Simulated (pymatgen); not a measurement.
# Which cubic lattice, and how large?

A cubic substance gives the powder pattern below with neutrons of 2.52 Å. The first six lines stand at 2θ = 30.63°, 37.74°, 49.36°, 54.44°, 63.77° and 68.15°. What is the lattice, and how long is the edge of its cell?

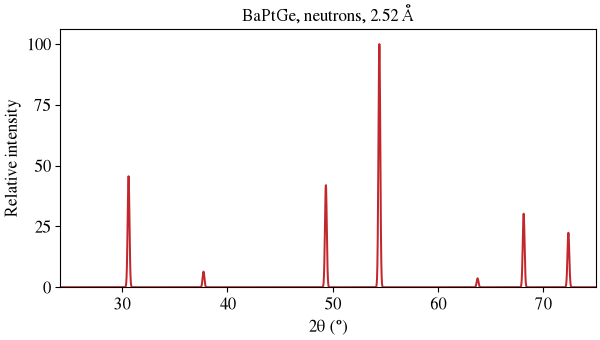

**Answer.**

For a cubic cell sin² θ = λ²(h² + k² + l²)/(4a²), so the values of sin² θ stand to each other as sums of three squares. Divided by the first they become whole only when multiplied by 2:

| 2θ (°) | sin² θ | ratio to the first | × 2 | hkl | a (Å) |
| --- | --- | --- | --- | --- | --- |
| 30.63 | 0.06976 | 1.000 | 2 | 110 | 6.746 |
| 37.74 | 0.10460 | 1.499 | 3 | 111 | 6.748 |
| 49.36 | 0.17435 | 2.499 | 5 | 201 | 6.748 |
| 54.44 | 0.20922 | 2.999 | 6 | 211 | 6.747 |
| 63.77 | 0.27901 | 3.999 | 8 | 220 | 6.747 |
| 68.15 | 0.31391 | 4.500 | 9 | 221 | 6.747 |

The sums are 2, 3, 5, 6, 8, 9. Lines such as (201), which mixes even and odd indices and has an odd sum, rule out both face and body centring, so the lattice is primitive. Each line then gives a = λ√(h² + k² + l²)/(2 sin θ); the mean is 6.747 Å. The pattern is a simulation for BaPtGe, whose cell in it measures 6.747 Å. Lines under 0.5 % of the strongest are left out.

Cost of the run (pymatgen, neutron powder pattern, BaGePt): 3.1 s of wall time on 1 thread of Arm Neoverse N1, shared host.
